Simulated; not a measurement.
# Al₂HgS₄: crystal structure

Al₂HgS₄, cubic, space group Fd3̄m (No. 227), a = 10.268 Å. This is the relaxed structure, by PBEsol.

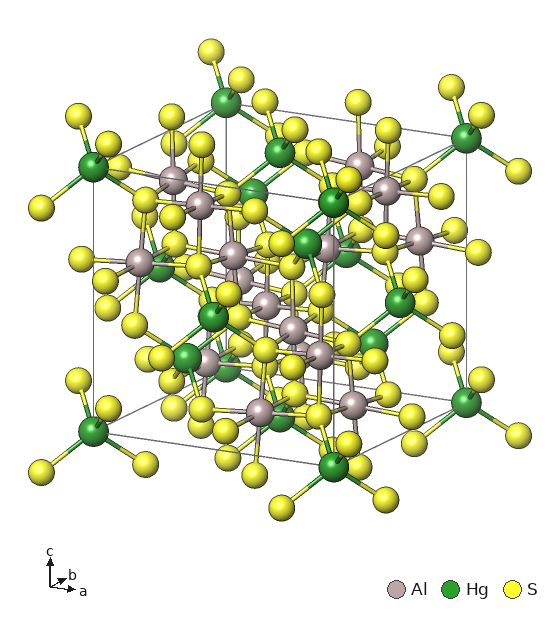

The frame is the conventional cell. Atoms beyond the cell are drawn where they complete the neighbours of those inside.

**By how many S atoms is Al surrounded, and in which shape?** Six S, at the corners of a distorted octahedron, 2.43 Å away.

**By how many S atoms is Hg surrounded, and in which shape?** Four S, at the corners of a regular tetrahedron, 2.49 Å away.

**And seen from S: to which atoms is it bound?** To three Al and one Hg.

The structure is taken as given: this run doesn't tell whether it is the form that the compound takes at room conditions.

Run time: 10 s on 4 threads of Arm Neoverse V2, shared host (cell relaxation, PBEsol, Al2HgS4, 14 atoms, k-mesh 5×5×5, cutoff 420 eV).
